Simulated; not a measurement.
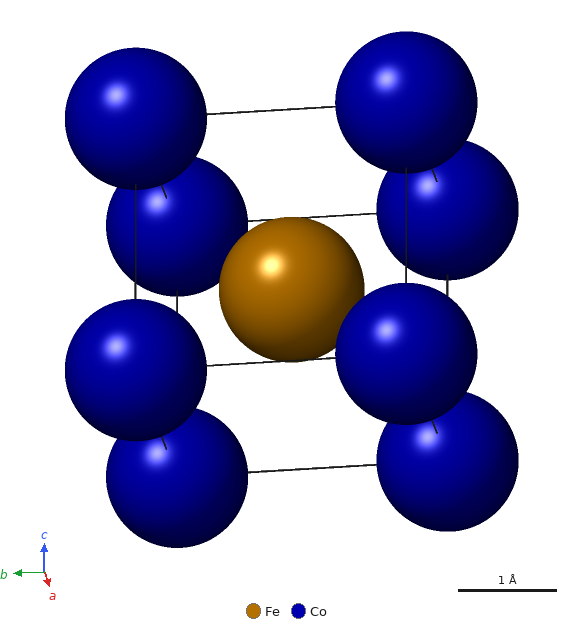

We look at a spheres-only model of the crystal from a general direction. The simulation cell is outlined; an atom on or near a face, edge or corner is repeated at each equivalent position.

The run was set up as follows:
```yaml
crystal:
  lattice:
    - [2.800416293, 0.0, 0.0]
    - [0.0, 2.800416293, 0.0]
    - [0.0, 0.0, 2.800416293]
  atoms:
    - { symbol: Fe, position: [0.5, 0.5, 0.5], spin: 3.02 }
    - { symbol: Co, position: [0.0, 0.0, 0.0], spin: 2.0 }
basis:
  ecutwfc: 420
kpoints:
  mp_grid: { grid: [21, 21, 24] }
hamiltonian:
  xc: pbesol
scf:
  occupations: { method: gaussian, width: 0.1 }
output:
  forces: true
  stress: true
  eigenvalues: true
  populations: true
magnetization:
  spin_polarized: true
```
Run as:
```sh
dft run input.yaml --threads 2 --pin off --max-ram 5120MiB --backend cpu --events-out ev --progress --plain --runs-dir out
```

Level of theory and settings: unnamed code, DFT PBEsol, scalar-relativistic, plane waves, PAW, plane-wave cutoff 420 eV, a 21×21×24 k-point mesh, Gaussian smearing of 0.1 eV, collinear spins.

> What is the electronic character?

A metal: bands cross the Fermi level.

> State the hydrostatic pressure.

The computed pressure is 0.1 GPa, close to zero.

> Is the computed state a magnetic one?

Yes: the net moment is 4.5 μB and the absolute magnetisation 4.7 μB for the cell drawn.

The initial geometry was a structure as deposited in the Crystallography Open Database. Earlier steps of the study may have refined or changed the cell and positions. It was run through an electronic-structure code as a DFT input.

Run time: the PBEsol single point behind this (2 atoms in its input) took 18 s (wall time) on 2 threads of AMD EPYC 9R45 (Zen 5), with a peak memory of 1 GiB. The host was shared, so the time is rough. The program was a development build.
